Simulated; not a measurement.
# Magnetic order in a calculation of MnGa₂S₄

MnGa₂S₄ in the trigonal space group R3m. Collinear spins, LDA+U. Arrows show the moments; their direction in space is only a way to draw them. Other atoms are drawn small. Thin lines mark a cell that repeats in the calculation.

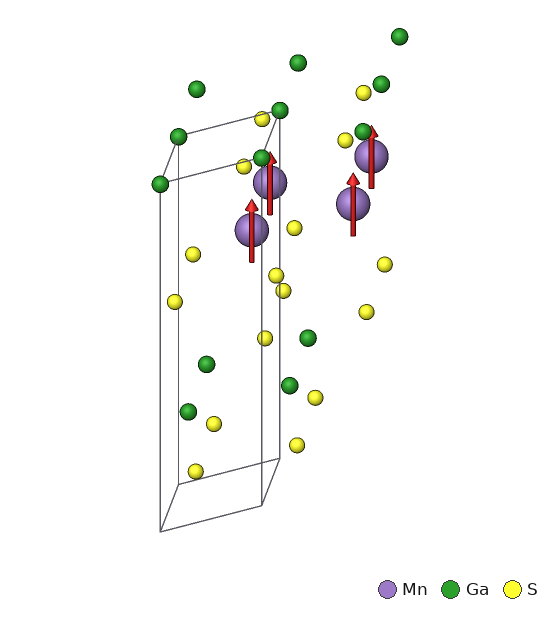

The Mn atoms carry 4.00 μB each, as the program attributes them to the atoms. The cell that ran holds one such atom, so the moments of all Mn atoms are parallel by construction. One run doesn't tell whether another order has a lower energy.

Run time: 31 s on 4 threads of Arm Neoverse V2, shared host (SCF, LDA+U, spin-polarised, MnGa2S4, 7 atoms, k-mesh 8×8×8, cutoff 420 eV).
